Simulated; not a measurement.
## Zn_Al (0) in a 72-atom cell of AlN (P6_3mc)

Aim: the structure, spin and electronic states of Zn_Al in AlN (P6_3mc) with charge 0. The model is a cell of 72 host atoms with 1 Al taken out and 1 Zn put in.

Method: plane-wave PAW DFT, r2SCAN and HSE06; relaxation and single points of a defect supercell.

### Step 1. Set-up

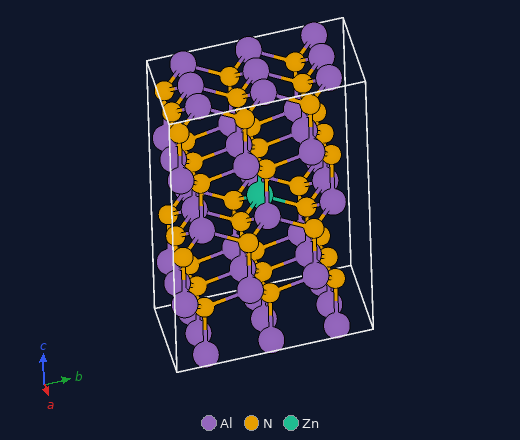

Start, viewed slightly off an axis; aluminium purple, nitrogen orange, zinc teal. Some periodic images of atoms are drawn too.

The cell holds 72 atoms: 35 Al, 36 N and 1 Zn. Cell: a = 9.320 Å, b = 9.320 Å, c = 9.956 Å, α = 90.0°, β = 90.0°, γ = 120.0°. It derives from AlN (space group P6_3mc). Nearest the centre at fractional (0.444, 0.556, 0.500): Zn34 at 0.00 Å, N11 at 1.89 Å, N43 at 1.89 Å, N35 at 1.89 Å, N40 at 1.90 Å, Al9 at 3.07 Å, Al13 at 3.07 Å, Al41 at 3.07 Å.

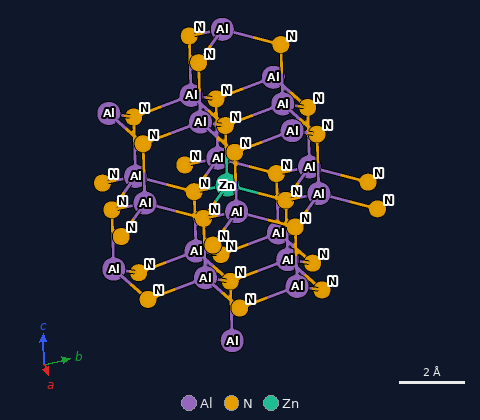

The atoms within 5 Å of the centre.

Structure file:

```xyz
72
Lattice="9.3196 0.0000 0.0000 -4.6598 8.0710 0.0000 0.0000 0.0000 9.9565" Properties=species:S:1:pos:R:3 pbc="T T T"
Al    1.5533    0.8968    2.4852
Al    0.0000    1.7936    4.9743
N     1.5533    0.8968    4.3848
N     0.0000    1.7936    1.8957
Al    1.5533    0.8968    7.4634
Al    0.0000    1.7936    9.9525
N     1.5533    0.8968    9.3631
N     0.0000    1.7936    6.8739
Al    0.0000    3.5871    2.4852
Al   -1.5533    4.4839    4.9743
N     0.0000    3.5871    4.3848
N    -1.5533    4.4839    1.8957
Al    0.0000    3.5871    7.4634
Al   -1.5533    4.4839    9.9525
N     0.0000    3.5871    9.3631
N    -1.5533    4.4839    6.8739
Al   -1.5533    6.2774    2.4852
Al   -3.1065    7.1742    4.9743
N    -1.5533    6.2774    4.3848
N    -3.1065    7.1742    1.8957
Al   -1.5533    6.2774    7.4634
Al   -3.1065    7.1742    9.9525
N    -1.5533    6.2774    9.3631
N    -3.1065    7.1742    6.8739
Al    4.6598    0.8968    2.4852
Al    3.1065    1.7936    4.9743
N     4.6598    0.8968    4.3848
N     3.1065    1.7936    1.8957
Al    4.6598    0.8968    7.4634
Al    3.1065    1.7936    9.9525
N     4.6598    0.8968    9.3631
N     3.1065    1.7936    6.8739
Al    3.1065    3.5871    2.4852
Zn    1.5533    4.4839    4.9743
N     3.1065    3.5871    4.3848
N     1.5533    4.4839    1.8957
Al    3.1065    3.5871    7.4634
Al    1.5533    4.4839    9.9525
N     3.1065    3.5871    9.3631
N     1.5533    4.4839    6.8739
Al    1.5533    6.2774    2.4852
Al    0.0000    7.1742    4.9743
N     1.5533    6.2774    4.3848
N     0.0000    7.1742    1.8957
Al    1.5533    6.2774    7.4634
Al    0.0000    7.1742    9.9525
N     1.5533    6.2774    9.3631
N     0.0000    7.1742    6.8739
Al    7.7663    0.8968    2.4852
Al    6.2130    1.7936    4.9743
N     7.7663    0.8968    4.3848
N     6.2130    1.7936    1.8957
Al    7.7663    0.8968    7.4634
Al    6.2130    1.7936    9.9525
N     7.7663    0.8968    9.3631
N     6.2130    1.7936    6.8739
Al    6.2130    3.5871    2.4852
Al    4.6598    4.4839    4.9743
N     6.2130    3.5871    4.3848
N     4.6598    4.4839    1.8957
Al    6.2130    3.5871    7.4634
Al    4.6598    4.4839    9.9525
N     6.2130    3.5871    9.3631
N     4.6598    4.4839    6.8739
Al    4.6598    6.2774    2.4852
Al    3.1065    7.1742    4.9743
N     4.6598    6.2774    4.3848
N     3.1065    7.1742    1.8957
Al    4.6598    6.2774    7.4634
Al    3.1065    7.1742    9.9525
N     4.6598    6.2774    9.3631
N     3.1065    7.1742    6.8739
```

Known beforehand: the electronic dielectric constant, (4.49, 4.49, 4.72), and the static one, (8.15, 8.15, 9.65), computed on the host (DFPT, PBEsol, on the r2SCAN cell), and a cell off the functional's own equilibrium shifts the ionic part.

The cell's shortest repeat is 9.3 Å.

The run is spin-polarised, with the moment locked to 1 μB.

### Step 2. Relaxing the atoms, r2SCAN

Each atom starts 0.05 Å or so off its site in a random direction: a symmetric start keeps its symmetry, and would miss off-centre moves and Jahn–Teller distortions. Forces are taken at one point at (¼, ¼, ¼). The electron count is odd, so at least one spin is unpaired; this run locks the moment at 1 μB.

q0_M1.relax/input.yaml reads:

```yaml
crystal:
  lattice:
    - [3.10652185, 3.0e-08, 0.0]
    - [-1.55326095, 2.69032682, 0.0]
    - [0.0, 0.0, 4.97823886]
  atoms:
    - { symbol: Al, position: [0.666667, 0.333333, 0.499203] }
    - { symbol: Al, position: [0.333333, 0.666667, 0.999203] }
    - { symbol: "N", position: [0.666667, 0.333333, 0.880797] }
    - { symbol: "N", position: [0.333333, 0.666667, 0.380797] }
  supercell: [3, 3, 2]
  defects: [{ substitution: { at: 33, symbol: Zn } }]
basis:
  ecutwfc: 500
  xc_grid: 2
hamiltonian:
  xc: r2scan
  pseudopotentials: { kind: paw, paw: { folder: soft_1 } }
kpoints:
  mp_grid: { grid: [1, 1, 1], shift: [0.25, 0.25, 0.25] }
magnetization:
  spin_polarized: true
  initial_magnetization: 1
  spin_locking: { lock_magnetization: hard }
scf:
  occupations: { method: fixed }
  max_iter: 60
output:
  forces: true
  charged_corrections:
    epsilon: [4.49, 4.49, 4.72]
    static_epsilon: [8.15, 8.15, 9.65]
    defect_position: [0.444444, 0.555556, 0.499602]
relax:
  f_tol: 0.02
  max_steps: 60
  random_displacement: { amplitude: 0.05, seed: 8898 }
checkpoint:
  write: "../q0_M1.relax.run"
  compress: false
  write_wavefunctions: true
  write_every: 100000
```

Launch:

```bash
dft run input.yaml --threads 8 --pin off --max-ram 18841MiB --backend cpu --events-out ev --progress --plain --runs-dir out
```

Numbers of over 12 decimals in the logs are rounded to 6 here.

What it wrote:

```text
[... repeated set-up lines and file paths are left out, and long positions are rounded to six places ...]
Warning: This run holds its total moment fixed (magnetization.spin_locking.lock_magnetization: hard) and mixes its density by anderson or broyden (scf.mixing.algorithm, typed or taken by auto). [...]
Engine: dft, aarch64-unknown-linux-gnu
Pseudopotentials: kind: paw
Pseudopotential: Al, paw, valence charge 3, recommended cutoff 500 eV (meta_gga), soft_1/Al.paw
Pseudopotential: N, paw, valence charge 5, recommended cutoff 500 eV (meta_gga), soft_1/N.paw
Pseudopotential: Zn, paw, valence charge 12, recommended cutoff 500 eV (meta_gga), soft_1/Zn.paw
Functional definition: r2SCAN
  parameter k0 = 0.174
  parameter k1 = 0.065
  parameter a1 = 4.9479
  exchange = r2scan_x(k0 = k0, k1 = k1, a1 = a1)
  correlation = r2scan_c
Crystal: 72 atoms, lattice volume = 748.907 Å³
Basis set: ecut = 500 eV, 18913 PW (Γ), exchange–correlation on 144×144×150 points (8 copies of the dense FFT grid, shifted against one another)
Bands: 221, of which v1, the nominal top of the filled ones, is band 149 counted from 1 (148 counted from 0)
Symmetry: 1 space group operations
k-points: 1
Non-local potential: Al, projectors of the file, l = 0: 2, l = 1: 2, l = 2: 1
Non-local potential: N, projectors of the file, l = 0: 2, l = 1: 2, l = 2: 1
Non-local potential: Zn, projectors of the file, l = 0: 2, l = 1: 2, l = 2: 3, l = 3: 1
PAW form: soft (Blöchl's): semilocal exchange-correlation on the pseudo side does not see the compensation charge
PAW frozen core: Al, regenerated for the run's functional (the file was generated under x = pbe(κ = 0.804, μ = 0.219515), c = pbe(β = 0.066725))
PAW frozen core: N, regenerated for the run's functional (the file was generated under x = pbe(κ = 0.804, μ = 0.219515), c = pbe(β = 0.066725))
PAW frozen core: Zn, regenerated for the run's functional (the file was generated under x = pbe(κ = 0.804, μ = 0.219515), c = pbe(β = 0.066725))
PAW one-centre angular grid: Al, 302 points (default); XC on 160 Gauss nodes
PAW one-centre angular grid: N, 302 points (default); XC on 160 Gauss nodes
PAW one-centre angular grid: Zn, 590 points (default); XC on 160 Gauss nodes
Initial density: superposition of atomic densities (chi_scale 0.1, normalization cell, long waves kept (reshape's long-wave potential 0.29 eV rms))
Starting moments: Σ|m| = 1 μB on 72 of 72 sites
Initial wavefunctions: pseudopotential atomic-orbital guess
Functional: x = r2scan, c = r2scan; τ floored in thin density (d = 2e-4 eV/Å³)
SCF iter   1: F=—  HF=-36240.462935 eV  |F-HF|=—  |Δ(HF+E_count)|=         —  Δρ=6.79e-2 (↑6.79e-2 ↓6.67e-2)  dr2=1.66e2  dr2_τ=4.73e0  dr2_m=3.63e-2  M=1.000 μB ∫|m|=1.002 μB  β_m=1.20  ethr=3.10e-3  ⟨swp⟩=5.0  Hψ=1426  notcnv=0  defer=136
preconditioner: auto → Resta (q_TF=auto, 2.339 Å⁻¹)  ε∞=3.3  [insulator: Δε(μ)=0.117 eV  Ē_g=15.262 eV  n_scr=162 (ndim 8)  ℏωp=23.4 eV  f_vac=0.000  ε∞_Penn≈3.3]
spin=Collinear: Resta preconditioning applied to the charge; magnetization (m = ρ↑ − ρ↓) channel mixes plain (no charge-response kernel on spin).
SCF iter   2: F=—  HF=-36207.677006 eV  |F-HF|=—  |Δ(HF+E_count)|=    3.28e1  Δρ=3.52e-2 (↑3.50e-2 ↓3.52e-2)  dr2=4.48e1  dr2_τ=3.72e-1  dr2_m=1.06e-1  M=1.000 μB ∫|m|=1.191 μB  β_m=1.20  ethr=3.10e-3  ⟨swp⟩=3.0  Hψ=773  notcnv=0  defer=139  κ⁻¹=1.0e0(r=1)
SCF iter   3: F=—  HF=-36203.352204 eV  |F-HF|=—  |Δ(HF+E_count)|=    4.32e0  Δρ=1.79e-2 (↑1.79e-2 ↓1.76e-2)  dr2=6.01e0  dr2_τ=6.73e-2  dr2_m=3.55e-2  M=1.000 μB ∫|m|=1.214 μB  β_m=1.20  ethr=3.10e-3  ⟨swp⟩=2.5  Hψ=764  notcnv=0  defer=137  κ⁻¹=7.4e-2(r=2)
SCF iter   4: F=—  HF=-36204.099107 eV  |F-HF|=—  |Δ(HF+E_count)|=   7.47e-1  Δρ=1.20e-2 (↑1.19e-2 ↓1.20e-2)  dr2=2.15e0  dr2_τ=3.15e-2  dr2_m=5.81e-3  M=1.000 μB ∫|m|=1.172 μB  β_m=1.20  ethr=2.02e-3  ⟨swp⟩=3.0  Hψ=536  notcnv=0  defer=139  κ⁻¹=8.2e-3(r=3)
SCF iter   5: F=—  HF=-36204.278033 eV  |F-HF|=—  |Δ(HF+E_count)|=   1.79e-1  Δρ=4.30e-3 (↑3.50e-3 ↓4.30e-3)  dr2=2.76e-1  dr2_τ=4.13e-3  dr2_m=1.05e-2  M=1.000 μB ∫|m|=1.168 μB  β_m=1.20  ethr=7.24e-4  ⟨swp⟩=2.0  Hψ=314  notcnv=0  defer=139  κ⁻¹=2.4e-3(r=4)
SCF iter   6: F=—  HF=-36204.305065 eV  |F-HF|=—  |Δ(HF+E_count)|=   2.70e-2  Δρ=2.03e-3 (↑1.87e-3 ↓2.03e-3)  dr2=8.38e-2  dr2_τ=7.22e-4  dr2_m=6.85e-4  M=1.000 μB ∫|m|=1.162 μB  β_m=1.20  ethr=9.29e-5  ⟨swp⟩=2.5  Hψ=611  notcnv=0  defer=141  κ⁻¹=6.9e-4(r=5)
SCF iter   7: F=—  HF=-36204.315935 eV  |F-HF|=—  |Δ(HF+E_count)|=   1.09e-2  Δρ=1.51e-3 (↑1.10e-3 ↓1.51e-3)  dr2=2.50e-2  dr2_τ=7.07e-4  dr2_m=5.44e-3  M=1.000 μB ∫|m|=1.153 μB  β_m=1.20  ethr=2.82e-5  ⟨swp⟩=3.5  Hψ=563  notcnv=0  defer=141  κ⁻¹=2.4e-4(r=6)
SCF iter   8: F=—  HF=-36204.323267 eV  |F-HF|=—  |Δ(HF+E_count)|=   7.33e-3  Δρ=1.20e-3 (↑6.96e-4 ↓1.20e-3)  dr2=1.80e-2  dr2_τ=3.09e-4  dr2_m=2.34e-3  M=1.000 μB ∫|m|=1.158 μB  β_m=1.20  ethr=8.42e-6  ⟨swp⟩=2.5  Hψ=597  notcnv=0  defer=141  κ⁻¹=5.2e-5(r=7)
SCF iter   9: F=—  HF=-36204.324507 eV  |F-HF|=—  |Δ(HF+E_count)|=   1.24e-3  Δρ=5.25e-4 (↑5.24e-4 ↓5.25e-4)  dr2=4.40e-3  dr2_τ=7.12e-5  dr2_m=8.77e-5  M=1.000 μB ∫|m|=1.162 μB  β_m=1.20  ethr=6.07e-6  ⟨swp⟩=3.0  Hψ=602  notcnv=0  defer=141  κ⁻¹=1.7e-5(r=8)
SCF iter  10: F=—  HF=-36204.324114 eV  |F-HF|=—  |Δ(HF+E_count)|=   3.93e-4  Δρ=3.25e-4 (↑3.06e-4 ↓3.25e-4)  dr2=1.58e-3  dr2_τ=2.56e-5  dr2_m=1.35e-5  M=1.000 μB ∫|m|=1.161 μB  β_m=1.20  ethr=1.48e-6  ⟨swp⟩=2.0  Hψ=559  notcnv=0  defer=141  κ⁻¹=1.5e-5(r=8)
SCF iter  11: F=—  HF=-36204.324221 eV  |F-HF|=—  |Δ(HF+E_count)|=   1.08e-4  Δρ=1.83e-4 (↑1.10e-4 ↓1.83e-4)  dr2=3.84e-4  dr2_τ=9.61e-6  dr2_m=6.08e-5  M=1.000 μB ∫|m|=1.161 μB  β_m=1.20  ethr=5.33e-7  ⟨swp⟩=2.0  Hψ=570  notcnv=0  defer=141  κ⁻¹=8.4e-5(r=8)
SCF iter  12: F=—  HF=-36204.324297 eV  |F-HF|=—  |Δ(HF+E_count)|=   7.55e-5  Δρ=1.26e-4 (↑8.09e-5 ↓1.26e-4)  dr2=2.42e-4  dr2_τ=2.98e-6  dr2_m=1.65e-5  M=1.000 μB ∫|m|=1.161 μB  β_m=1.20  ethr=1.29e-7  ⟨swp⟩=2.0  Hψ=569  notcnv=0  defer=141  κ⁻¹=2.6e-5(r=8)
SCF iter  13: F=—  HF=-36204.324322 eV  |F-HF|=—  |Δ(HF+E_count)|=   2.54e-5  Δρ=7.66e-5 (↑5.24e-5 ↓7.66e-5)  dr2=7.76e-5  dr2_τ=1.46e-6  dr2_m=7.95e-6  M=1.000 μB ∫|m|=1.161 μB  β_m=1.20  ethr=8.16e-8  ⟨swp⟩=2.0  Hψ=573  notcnv=0  defer=141  κ⁻¹=1.1e-4(r=8)
SCF iter  14: F=—  HF=-36204.324346 eV  |F-HF|=—  |Δ(HF+E_count)|=   2.33e-5  Δρ=4.13e-5 (↑2.88e-5 ↓4.13e-5)  dr2=2.64e-5  dr2_τ=3.43e-7  dr2_m=2.34e-6  M=1.000 μB ∫|m|=1.161 μB  β_m=1.20  ethr=2.61e-8  ⟨swp⟩=2.0  Hψ=571  notcnv=0  defer=141  κ⁻¹=7.0e-5(r=8)
[...]
relax step   7: F+E_penalty+E_count = -36206.86096692 eV  Δ(F+E_penalty+E_count) = +6.626e-4 eV  max|allowed force component| = 7.578e-2 eV/Å  Δτ_max = 0.0134 Å  (9 SCF iters, rejected (line search))
SCF iter   1: F=—  HF=-36206.863640 eV  |F-HF|=—  |Δ(HF+E_count)|=         —  Δρ=3.46e-4 (↑3.19e-4 ↓3.46e-4)  dr2=2.34e-3  dr2_τ=2.20e-3  dr2_m=1.32e-4  M=1.000 μB ∫|m|=1.180 μB  β_m=1.20  ethr=6.15e-6  ⟨swp⟩=5.0  Hψ=868  notcnv=0  defer=141
SCF iter   2: F=—  HF=-36206.864021 eV  |F-HF|=—  |Δ(HF+E_count)|=   3.82e-4  Δρ=2.43e-4 (↑2.21e-4 ↓2.43e-4)  dr2=1.35e-3  dr2_τ=3.34e-6  dr2_m=5.13e-6  M=1.000 μB ∫|m|=1.180 μB  β_m=1.20  ethr=7.88e-7  ⟨swp⟩=2.0  Hψ=707  notcnv=0  defer=140  κ⁻¹=1.0e0(r=1)
SCF iter   3: F=—  HF=-36206.863750 eV  |F-HF|=—  |Δ(HF+E_count)|=   2.71e-4  Δρ=1.33e-4 (↑1.33e-4 ↓1.22e-4)  dr2=3.70e-4  dr2_τ=2.27e-6  dr2_m=2.38e-6  M=1.000 μB ∫|m|=1.180 μB  β_m=1.20  ethr=4.56e-7  ⟨swp⟩=3.0  Hψ=587  notcnv=0  defer=128  κ⁻¹=1.4e-1(r=2)
SCF iter   4: F=—  HF=-36206.863708 eV  |F-HF|=—  |Δ(HF+E_count)|=   4.27e-5  Δρ=5.03e-5 (↑4.69e-5 ↓5.03e-5)  dr2=4.86e-5  dr2_τ=4.85e-7  dr2_m=1.21e-6  M=1.000 μB ∫|m|=1.180 μB  β_m=1.20  ethr=1.24e-7  ⟨swp⟩=2.0  Hψ=544  notcnv=0  defer=128  κ⁻¹=1.0e-2(r=3)
SCF iter   5: F=—  HF=-36206.863208 eV  |F-HF|=—  |Δ(HF+E_count)|=   5.00e-4  Δρ=2.26e-5 (↑2.26e-5 ↓2.19e-5)  dr2=7.42e-6  dr2_τ=1.17e-7  dr2_m=3.51e-7  M=1.000 μB ∫|m|=1.180 μB  β_m=1.20  ethr=1.64e-8  ⟨swp⟩=2.0  Hψ=578  notcnv=0  defer=128  κ⁻¹=3.2e-3(r=4)
SCF iter   6: F=—  HF=-36206.863211 eV  |F-HF|=—  |Δ(HF+E_count)|=   2.42e-6  Δρ=1.41e-5 (↑1.40e-5 ↓1.41e-5)  dr2=2.91e-6  dr2_τ=3.32e-8  dr2_m=6.16e-8  M=1.000 μB ∫|m|=1.180 μB  β_m=1.20  ethr=2.50e-9  ⟨swp⟩=2.0  Hψ=543  notcnv=0  defer=128  κ⁻¹=4.8e-4(r=5)
SCF iter   7: F=—  HF=-36206.863211 eV  |F-HF|=—  |Δ(HF+E_count)|=   9.82e-7  Δρ=6.69e-6 (↑6.28e-6 ↓6.69e-6)  dr2=6.09e-7  dr2_τ=9.52e-9  dr2_m=2.70e-8  M=1.000 μB ∫|m|=1.180 μB  β_m=1.20  ethr=9.81e-10  ⟨swp⟩=2.0  Hψ=583  notcnv=0  defer=128  κ⁻¹=1.2e-4(r=6)
SCF iter   8: F=—  HF=-36206.863212 eV  |F-HF|=—  |Δ(HF+E_count)|=   2.92e-7  Δρ=1.64e-6 (↑1.61e-6 ↓1.64e-6)  dr2=3.33e-8  dr2_τ=6.53e-10  dr2_m=1.64e-9  M=1.000 μB ∫|m|=1.180 μB  β_m=1.20  ethr=3.37e-11  ⟨swp⟩=2.0  Hψ=1319  notcnv=0  κ⁻¹=1.1e-5(r=7)
SCF iter   9: F=-36206.863212 eV  HF=-36206.863212 eV  |F-HF|=1.24e-8  |Δ(HF+E_count)|=   2.51e-8  Δρ=9.59e-7 (↑9.44e-7 ↓9.59e-7)  dr2=1.16e-8  dr2_τ=1.88e-10  dr2_m=2.02e-10  M=1.000 μB ∫|m|=1.180 μB  ethr=1.12e-11  ⟨swp⟩=3.5  Hψ=986  notcnv=0
SCF 8 converged in 9 iterations: F = -36206.863212 eV  dr2 = 1.16e-8
relax step   8: F+E_penalty+E_count = -36206.86321182 eV  Δ(F+E_penalty+E_count) = -1.582e-3 eV  max|allowed force component| = 7.252e-3 eV/Å  Δτ_max = 0.0054 Å  (9 SCF iters, accepted)
NSCF: frozen V_eff on 1 k-points
the band table was solved once a step of the walk had ended and its energy, with any forces and stress, was formed, with the checks that follow a solve (2323 applications of the Hamiltonian). They found nothing against the state; [...]
iter 1 solved again at ethr=3.92e-12 eV; its pass at ethr=3.10e-3 eV (dr2=1.16e-8 eV) is discarded
SCF iter   1: F=—  HF=-36206.863212 eV  |F-HF|=—  |Δ(HF+E_count)|=         —  Δρ=9.59e-7 (↑9.44e-7 ↓9.59e-7)  dr2=1.16e-8  dr2_τ=1.88e-10  dr2_m=2.01e-10  M=1.000 μB ∫|m|=1.180 μB  β_m=1.20  ethr=3.92e-12  ⟨swp⟩=1.0  Hψ=1234  notcnv=0
SCF iter   2: F=-36206.863212 eV  HF=-36206.863212 eV  |F-HF|=7.44e-9  |Δ(HF+E_count)|=   6.52e-9  Δρ=6.97e-7 (↑6.90e-7 ↓6.97e-7)  dr2=6.58e-9  dr2_τ=9.10e-11  dr2_m=2.45e-11  M=1.000 μB ∫|m|=1.180 μB  ethr=3.90e-12  ⟨swp⟩=2.0  Hψ=747  notcnv=0
SCF 9 converged in 2 iterations: F = -36206.863212 eV  dr2 = 6.58e-9
NSCF: frozen V_eff on 1 k-points
the band table was solved once a step of the walk had ended and its energy, with any forces and stress, was formed, with the checks that follow a solve (1607 applications of the Hamiltonian). They found nothing against the state; [...]
SCF converged after 2 iterations
Stability not checked: this state was not tested for a lower state beside it, because the mixer in use, unlike msr1, does not test its closes by its own steps (another_mixer; see scf.mixing.algorithm and scf.lower_state_search)
Magnetization: 1.0000 μB (149.0000 up, 148.0000 down)
Absolute magnetization: 1.1865 μB (∫|ρ↑−ρ↓|, with the PAW one-centre terms)
Spin contamination: 0.0053 ħ² per cell (⟨S²⟩ above its minimum at these occupations)
Per-site moments (μB) at R_I (Å): [(1.9116744394225434e-5, 0.778111), (-0.000211493, 0.763587), (0.00163033, 0.778124), [... 69 left out ...]
Free energy (F): -36206.863212 eV
Harris-Foulkes:  -36206.863212 eV  (|F-HF|=7.44e-9)
Internal energy: -36206.863212 eV  (E = F + TS)
E sigma→0 (E₀):  -36206.863212 eV
Fermi energy:    7.037211 (↑ 6.946339, ↓ 7.037211) eV
--- Per-component energies (eV) ---
  E_band       = 439.616846
  E_kinetic    = 5799.153333
  E_local      = -10052.823857  (includes V_loc(G=0)·N_el)
  E_nonlocal   = 2388.949926
  E_hartree    = 3828.007070
  E_xc         = -3500.515102
  E_vxc        = -4262.476488  (∫ρ·V_xc dr)
  E_paw        = -23219.519722  (= ΣΔE_a)
  E_vpaw       = -1316.817145  (= ΣTr[D̂ρ^β])
  E_aug_tail   = 0.000492  (compensation charges beyond the density's cutoff)
  E_vtau       = 227.616885  (kinetic-family band-sum trace: ∫τ·v_τ [+ j·A + Jᵃ·Aᵃ] dr)
  E_ewald      = -11446.764619
  E_core_change = -3.350733  (= ΣΔE_core)
  E_smearing   = -0.000000  (= −TS)
  E_closure    = -0.000000  (closes the sum)
  Σ components = -36206.863212   (vs F -36206.863212, Δ=0.00e0)
--- Forces (eV/Å), atoms counted from 1 ---
  atom   1  Al     0.00128558    -0.00063745     0.00089437
  atom   2  Al    -0.00351686     0.00209804    -0.00099964
  [... 6 atoms left out ...]
  atom   9  Al    -0.00157775    -0.00070684     0.00051309
  [... 1 atom left out ...]
  atom  11  N     -0.00214496    -0.00642093     0.00166268
  [... 1 atom left out ...]
  atom  13  Al    -0.00136302     0.00035033     0.00058668
  [... 19 atoms left out ...]
  atom  33  Al     0.00224173     0.00009065     0.00164476
  atom  34  Zn     0.00403885    -0.00293628     0.00054082
  atom  35  N      0.00171114    -0.00120086    -0.00087447
  [... 4 atoms left out ...]
  atom  40  N      0.00316733    -0.00291054     0.00223114
  atom  41  Al     0.00083750     0.00161995    -0.00122036
  [... 1 atom left out ...]
  atom  43  N      0.00417030     0.00727962     0.00194333
  [... 1 atom left out ...]
  atom  45  Al     0.00014886     0.00226263     0.00105606
  [... 27 atoms left out ...]
  max |Σ_I F_I| component: 4.06e-3 eV/Å
--- Band table (eV) ---
  k-point 0 ↑: bands = ["-8.7549", "-8.4645", "-8.4065", "-8.2841", [... 213 left out ...] "17.8076", "17.8879", "17.9016", "17.9495"]
  k-point 0 ↓: bands = ["-8.7086", "-8.3966", "-8.3722", "-8.2508", [... 213 left out ...] "17.8166", "17.9076", "17.9347", "17.9639"]
--- Relaxed structure (8 steps of the walk, 7 accepted, 0 SCFs on fresh bases) ---
  F+E_penalty+E_count = -36206.86321182 eV   max|allowed force component| = 7.252e-3 eV/Å
  atoms:
    - { symbol: Al, position: [0.222080, 0.111006, 0.250013] }
    - { symbol: Al, position: [0.110036, 0.221192, 0.499646] }
    [... 6 atoms left out ...]
    - { symbol: Al, position: [0.221083, 0.443776, 0.250485] }
    [... 1 atom left out ...]
    - { symbol: N, position: [0.209124, 0.437864, 0.439295] }
    [... 1 atom left out ...]
    - { symbol: Al, position: [0.217161, 0.441925, 0.749467] }
    [... 19 atoms left out ...]
    - { symbol: Al, position: [0.555625, 0.443839, 0.250516] }
    - { symbol: Zn, position: [0.443887, 0.555627, 0.492596] }
    - { symbol: N, position: [0.561279, 0.438467, 0.439414] }
    [... 4 atoms left out ...]
    - { symbol: N, position: [0.444609, 0.555620, 0.703943] }
    - { symbol: Al, position: [0.555854, 0.778442, 0.250460] }
    [... 1 atom left out ...]
    - { symbol: N, position: [0.561894, 0.790653, 0.439519] }
    [... 1 atom left out ...]
    - { symbol: Al, position: [0.557981, 0.782749, 0.749760] }
    [... 27 atoms left out ...]
```

Run time: 2.1 min. Hardware: 8 threads of Arm Neoverse V2, shared host; peak memory 2.8 GiB; 16 min of CPU time.

(Part 1 of 2 ends here.)

[Logs are printed without paths, hosts, clocks, repeated set-up lines and the standing remarks that a program may print on its own settings, such as how far it seeks lower states.]

[Hosts, paths, dates, database ids (printed as entryN), source tags and the programs' standing remarks are cut or masked in the printed files.]

[A defect's name tells the site on which it was built; relaxed atoms can leave that site.]

[For some hosts the program warned that the k-mesh of the response run may be too coarse for force constants and the static dielectric constant; such warnings are not shown here.]
